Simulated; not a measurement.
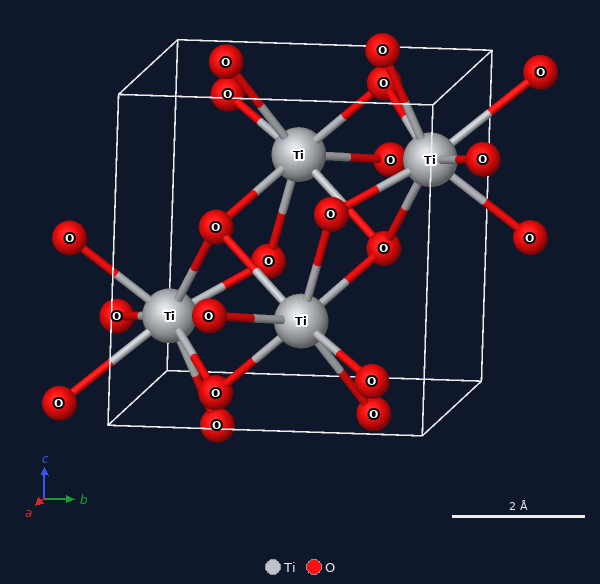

Figure 1. The structure as given in the input (ball-and-stick view of the cell of the calculation, seen slightly off an axis; bonded neighbours outside the cell are drawn too).

Single-point calculation of TiO₂

The run: single-point calculation of TiO₂ (12 atoms in the cell). Method and program: DFT PBE, scalar-relativistic, plane waves, PAW; levels and slopes on a dense k mesh at the converged density, no spin polarisation.

The structure derives from a Materials Project entry. Figures and captions count atoms from 1; the log counts them from 0 in places.

**Log**
```
Engine: dft, x86_64-unknown-linux-gnu
Pseudopotentials: kind: paw
Pseudopotential: Ti, paw, valence charge 12, recommended cutoff 420 eV (normal), Ti.paw
Pseudopotential: O, paw, valence charge 6, recommended cutoff 420 eV (normal), O.paw
Functional definition: PBE
  parameter kappa = 0.804
  parameter beta = 0.06672455060314922
  exchange = pbe_x(kappa = kappa, mu = beta*pi^2/3)
  correlation = pbe_c(beta = beta)
Crystal: 12 atoms, lattice volume = 116.451 Å³
Basis set: ecut = 420 eV, 2283 PW (Γ), exchange–correlation on 72×72×72 points (8 copies of the dense FFT grid, shifted against one another)
Bands: 60, of which v1, the nominal top of the filled ones, is band 48 counted from 1 (47 counted from 0)
Symmetry: 4 space group operations
Space group: P21/c (ITA 14), of the structure as read, at distance tolerance 4.9e-5 Å
k-points: 170 of 512
Non-local potential: Ti, projectors of the file, l = 0: 3, l = 1: 2, l = 2: 3, l = 3: 1
Non-local potential: O, projectors of the file, l = 0: 2, l = 1: 2, l = 2: 1
PAW form: soft (Blöchl's): semilocal exchange-correlation on the pseudo side does not see the compensation charge
PAW one-centre angular grid: Ti, 590 points (default); XC on 64 Gauss nodes
PAW one-centre angular grid: O, 110 points (default); XC on 64 Gauss nodes
Initial density: superposition of atomic densities (neutral atoms: chi_scale 0, normalization atom), corrected by the library's trained network
Initial wavefunctions: pseudopotential atomic-orbital guess
Functional: x = pbe(κ = 0.804, μ = 0.2195149727645171), c = pbe(β = 0.06672455060314922)
SCF iter   1: F=—  HF=-14554.193339 eV  |F-HF|=—  |Δ(HF+E_count)|=         —  Δρ=8.02e-3  dr2=6.98e-2  ethr=1.77e-3  ⟨swp⟩=5.4  Hψ=38993  notcnv=0
preconditioner: auto → Resta (q_TF=auto, 2.642 Å⁻¹)  ε∞=8.9  [insulator: Δε(μ)=2.219 eV  Ē_g=9.781 eV  σ=0.050 eV  W_gap=1.00  n_scr=30 (ndim 8)  ℏωp=27.5 eV  f_vac=0.024  D(μ)=0.00/eV (n_scr^D=0)  ε∞_Penn≈8.9]
SCF iter   2: F=—  HF=-14554.188845 eV  |F-HF|=—  |Δ(HF+E_count)|=   4.49e-3  Δρ=4.74e-3  dr2=1.65e-2  ethr=7.27e-5  ⟨swp⟩=2.2  Hψ=16832  notcnv=0  defer=1045
SCF iter   3: F=—  HF=-14554.187356 eV  |F-HF|=—  |Δ(HF+E_count)|=   1.49e-3  Δρ=2.00e-3  dr2=1.74e-3  ethr=1.72e-5  ⟨swp⟩=2.0  Hψ=14229  notcnv=0  defer=1045
SCF iter   4: F=—  HF=-14554.188667 eV  |F-HF|=—  |Δ(HF+E_count)|=   1.31e-3  Δρ=7.34e-4  dr2=7.42e-4  ethr=1.81e-6  ⟨swp⟩=2.0  Hψ=13213  notcnv=0  defer=1045
SCF iter   5: F=—  HF=-14554.188628 eV  |F-HF|=—  |Δ(HF+E_count)|=   3.90e-5  Δρ=1.65e-4  dr2=3.54e-5  ethr=7.73e-7  ⟨swp⟩=2.0  Hψ=12849  notcnv=0  defer=1045
SCF iter   6: F=—  HF=-14554.188637 eV  |F-HF|=—  |Δ(HF+E_count)|=   9.01e-6  Δρ=5.74e-5  dr2=4.86e-6  ethr=3.69e-8  ⟨swp⟩=2.6  Hψ=15940  notcnv=0  defer=1045
SCF iter   7: F=—  HF=-14554.188637 eV  |F-HF|=—  |Δ(HF+E_count)|=   2.81e-7  Δρ=1.40e-5  dr2=2.09e-7  ethr=5.06e-9  ⟨swp⟩=2.0  Hψ=13134  notcnv=0  defer=1045
SCF iter   8: F=—  HF=-14554.188637 eV  |F-HF|=—  |Δ(HF+E_count)|=   1.86e-7  Δρ=4.73e-6  dr2=2.41e-8  ethr=2.17e-10  ⟨swp⟩=2.0  Hψ=14580  notcnv=0  defer=1045
SCF iter   9: F=—  HF=-14554.188637 eV  |F-HF|=—  |Δ(HF+E_count)|=   1.23e-8  Δρ=9.51e-7  dr2=9.23e-10  ethr=2.51e-11  ⟨swp⟩=2.0  Hψ=13091  notcnv=0  defer=1045
SCF iter  10: F=—  HF=-14554.188637 eV  |F-HF|=—  |Δ(HF+E_count)|=   1.02e-9  Δρ=2.63e-7  dr2=6.98e-11  ethr=1.00e-12  ⟨swp⟩=2.5  Hψ=16381  notcnv=0  defer=1045
SCF iter  11: F=—  HF=-14554.188637 eV  |F-HF|=—  |Δ(HF+E_count)|=  8.91e-11  Δρ=1.54e-7  dr2=2.55e-11  ethr=1.00e-12  ⟨swp⟩=10.8  Hψ=48915  notcnv=0
SCF iter  12: F=-14554.188637 eV  HF=-14554.188637 eV  |F-HF|=7.28e-12  |Δ(HF+E_count)|=  5.46e-12  Δρ=4.72e-8  dr2=2.20e-12  ethr=1.00e-12  ⟨swp⟩=5.0  Hψ=39873  notcnv=0
SCF 1 converged in 12 iterations: F = -14554.188637 eV  dr2 = 2.20e-12
  greatest PAW one-centre occupation: 0.999 electrons in one spin orbital (limit 2), on the Ti atom at site 2 (counted from 0), in its partial waves of l = 0
```

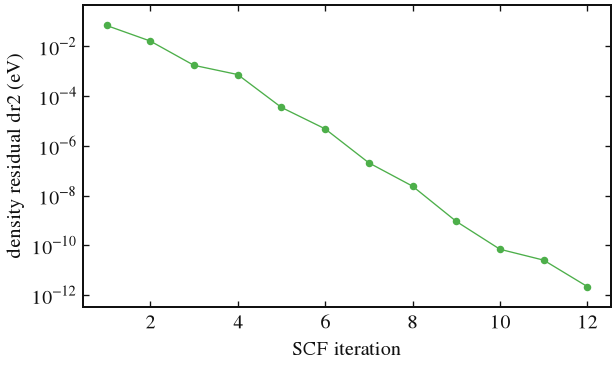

Figure 2. Convergence of the self-consistent field: density residual dr2 against the SCF iteration. The residual falls at every step.

```
NSCF: frozen V_eff on 602 k-points
SCF converged after 12 iterations
Free energy (F): -14554.188637 eV
Harris-Foulkes:  -14554.188637 eV  (|F-HF|=7.28e-12)
Internal energy: -14554.188637 eV  (E = F + TS)
E sigma→0 (E₀):  -14554.188637 eV
Fermi energy:    11.406763 eV
--- Per-component energies (eV) ---
  E_band       = -662.904040
  E_kinetic    = 2498.487426
  E_local      = -5705.388528  (includes V_loc(G=0)·N_el)
  E_nonlocal   = 394.967174
  E_hartree    = 2176.244833
  E_xc         = -987.361407
  E_vxc        = -1250.872183  (∫ρ·V_xc dr)
  E_paw        = -5444.633104  (= ΣΔE_a)
  E_vpaw       = -952.607894  (= ΣTr[D̂ρ^β])
  E_aug_tail   = 0.020301  (compensation charges beyond the density's cutoff)
  E_ewald      = -7486.525331
  E_smearing   = -0.000000  (= −TS)
  E_closure    = -0.000000  (closes the sum)
  Σ components = -14554.188637   (vs F -14554.188637, Δ=0.00e0)
--- Forces (eV/Å), atoms counted from 1 ---
  atom   1  Ti    -0.00391959    -0.08992769     0.08248310
  atom   2  Ti     0.00391959    -0.08992769    -0.08248310
  atom   3  Ti     0.00391959     0.08992769    -0.08248310
  atom   4  Ti    -0.00391959     0.08992769     0.08248310
  atom   5  O     -0.03100725    -0.02041032    -0.01724336
  atom   6  O      0.03100725    -0.02041032     0.01724336
  atom   7  O      0.03100725     0.02041032     0.01724336
  atom   8  O     -0.03100725     0.02041032    -0.01724336
  atom   9  O     -0.00098837    -0.03411959    -0.07309042
  atom  10  O      0.00098837    -0.03411959     0.07309042
  atom  11  O      0.00098837     0.03411959     0.07309042
  atom  12  O     -0.00098837     0.03411959    -0.07309042
  max |Σ_I F_I| component: 2.78e-17 eV/Å
--- Stress (GPa, compression-positive) ---
        3.970728      -0.000000       0.005155
       -0.000000       4.101075      -0.000000
        0.005155      -0.000000       4.228763
  P = ⅓ Tr σ = 4.1002 GPa (41.002 kbar)
--- Band table (eV; the first three rows and the last of 170) ---
  k-point 0: bands = ["-46.3665", "-46.3301", "-46.3291", "-46.3272", "-22.8056", "-22.7791", "-22.7521", "-22.6781", "-22.6188", "-22.5790", "-22.5656", "-22.5465", "-22.5368", "-22.5248", "-22.4761", "-22.4509", "-8.3157", "-6.6819", "-6.5964", "-6.3327", "-6.2736", "-6.2700", "-6.2358", "-6.0002", "4.5307", "4.5467", "5.1671", "5.3002", "5.3057", "5.4968", "6.1546", "6.7242", "6.7427", "6.8985", "7.0619", "7.2627", "7.8093", "8.1639", "8.1987", "8.2699", "8.4911", "8.9920", "9.0146", "9.1722", "9.6013", "9.7032", "10.2470", "10.2561", "12.7061", "12.8040", "13.1742", "13.2778", "13.4495", "13.5641", "13.8037", "14.0604", "14.1947", "14.4354", "14.8629", "14.8651"]
  k-point 1: bands = ["-46.3651", "-46.3306", "-46.3299", "-46.3272", "-22.7989", "-22.7692", "-22.7508", "-22.6850", "-22.6123", "-22.5937", "-22.5660", "-22.5511", "-22.5301", "-22.5197", "-22.4774", "-22.4607", "-8.2610", "-6.7508", "-6.5793", "-6.3511", "-6.2945", "-6.2464", "-6.2367", "-6.0077", "4.5619", "4.6158", "5.2543", "5.3102", "5.4086", "5.5248", "6.1265", "6.6682", "6.7465", "6.8185", "7.1313", "7.3306", "7.7842", "7.9380", "8.2947", "8.3859", "8.4179", "8.9132", "9.0507", "9.0543", "9.5711", "9.6109", "10.1693", "10.2062", "12.7062", "12.8434", "13.1480", "13.2695", "13.4825", "13.5938", "13.8462", "14.0783", "14.2075", "14.3246", "14.8617", "14.9315"]
  k-point 2: bands = ["-46.3611", "-46.3347", "-46.3296", "-46.3274", "-22.7797", "-22.7466", "-22.7422", "-22.6980", "-22.6289", "-22.5940", "-22.5772", "-22.5488", "-22.5228", "-22.5145", "-22.4842", "-22.4811", "-8.1029", "-6.9506", "-6.5323", "-6.3759", "-6.3113", "-6.2474", "-6.2191", "-6.0385", "4.6623", "4.8112", "5.3074", "5.3729", "5.7031", "5.7435", "6.0346", "6.4997", "6.5090", "6.9826", "7.2334", "7.3965", "7.7426", "7.8804", "8.0572", "8.3172", "8.5379", "8.7408", "8.7708", "9.1535", "9.2629", "9.6494", "9.9155", "10.0989", "12.7312", "12.9402", "13.1074", "13.2081", "13.5630", "13.6487", "13.9367", "14.0917", "14.2004", "14.2606", "14.8691", "14.9549"]
  k-point 169: bands = ["-46.3429", "-46.3429", "-46.3334", "-46.3334", "-22.7773", "-22.7773", "-22.7761", "-22.7761", "-22.5925", "-22.5925", "-22.5166", "-22.5166", "-22.5128", "-22.5128", "-22.4877", "-22.4877", "-7.1938", "-7.1938", "-6.7969", "-6.7969", "-6.3098", "-6.3098", "-6.2019", "-6.2019", "5.5874", "5.5874", "5.6812", "5.6812", "5.9484", "5.9484", "6.3604", "6.3604", "7.0776", "7.0776", "7.2228", "7.2228", "7.6369", "7.6369", "7.7632", "7.7632", "8.2829", "8.2829", "8.8488", "8.8488", "9.0838", "9.0838", "9.3432", "9.3432", "12.8187", "12.8187", "13.1555", "13.1555", "13.5589", "13.5589", "13.6801", "13.6801", "14.1293", "14.1293", "14.3140", "14.3140"]
--- Fermi surface from the table of eigenstates not read: on its mesh, or on one of the eight of every second point, the electrons fill whole bands (an insulator's do; a metal wants a denser output.eigenstates.nscf_kmesh) ---
```

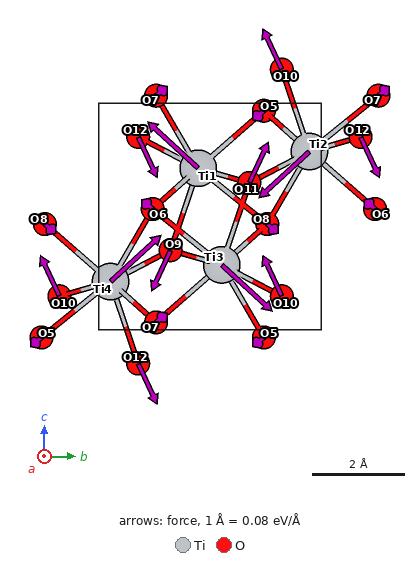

Figure 3. Forces on the atoms as pink arrows (ball-and-stick view of the cell of the calculation, along the a axis; bonded neighbours outside the cell are drawn too; atoms are numbered from 1 in the order of the input). The largest act on all 4 Ti atoms (0.12 eV/Å); O9, O10, O11, O12 (0.08 eV/Å); O5, O6, O7, O8 (0.04 eV/Å). The geometry is not a stationary point of this energy.

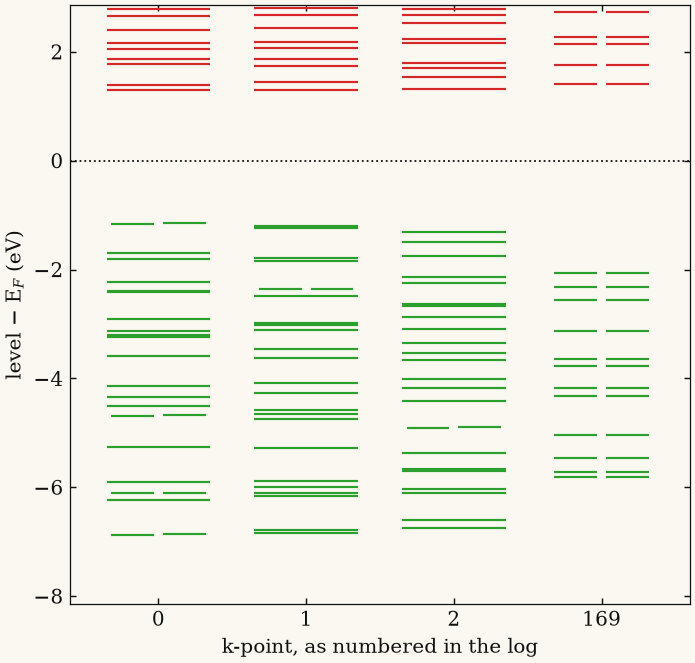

Figure 4. Kohn–Sham levels near the Fermi level (dotted) at the few k-points that the log prints; levels within 0.02 eV of each other stand side by side. Among these points the highest filled and lowest empty levels are 2.45 eV apart; the gap on the full mesh, 2.30 eV, has an edge at a point that isn't printed.

This output came from the following input.

**Input file**
```yaml
crystal:
  lattice:
    - [4.81269978, 0.0, 0.0]
    - [0.0, 4.87188446, 0.0]
    - [-0.86288545, 0.0, 4.96659428]
  atoms:
    - { symbol: Ti, position: [0.27743526, 0.44719164, 0.71314827] }
    - { symbol: Ti, position: [0.72256474, 0.94719164, 0.78685173] }
    - { symbol: Ti, position: [0.72256474, 0.55280836, 0.28685173] }
    - { symbol: Ti, position: [0.27743526, 0.05280836, 0.21314827] }
    - { symbol: O, position: [0.44536099, 0.74236826, 0.96677186] }
    - { symbol: O, position: [0.55463901, 0.24236826, 0.53322814] }
    - { symbol: O, position: [0.55463901, 0.25763174, 0.03322814] }
    - { symbol: O, position: [0.44536099, 0.75763174, 0.46677186] }
    - { symbol: O, position: [0.06383822, 0.32303448, 0.35155674] }
    - { symbol: O, position: [0.93616178, 0.82303448, 0.14844326] }
    - { symbol: O, position: [0.93616178, 0.67696552, 0.64844326] }
    - { symbol: O, position: [0.06383822, 0.17696552, 0.85155674] }
basis:
  ecutwfc: 420
kpoints:
  mp_grid: { grid: [8, 8, 8] }
hamiltonian:
  xc: pbe
scf:
  occupations: { method: gaussian, width: 0.05 }
output:
  forces: true
  eigenvalues: true
  eigenstates:
    nscf_kmesh: { grid: [14, 12, 12] }
    top_band: c6
    de_dk: true
    localisation: true
  stress: true
checkpoint:
  write: ck
  compress: false
  write_wavefunctions: false
  write_every: 100000
```

Launch command:
```bash
dft run input.yaml --threads 4 --pin off --max-ram 9216MiB --backend cpu --events-out ev --progress --plain --runs-dir out
```

**Summary**

```tsv
quantity	value
outcome	converged
space group (tolerance 0.01 Å)	P2₁/c (14)
electrons treated	96
free energy	−14554.1886 eV
Fermi energy	11.407 eV
gap on the k-point mesh	2.30 eV
pressure	4.10 GPa
largest force (length of the vector)	0.122 eV/Å
hardware	4 threads of Intel Xeon @ 2.50GHz (Skylake/Cascade Lake), 32 GiB of memory available, shared host
wall time	64 s (CPU time 4.2 min)
peak memory	1.8 GiB
```
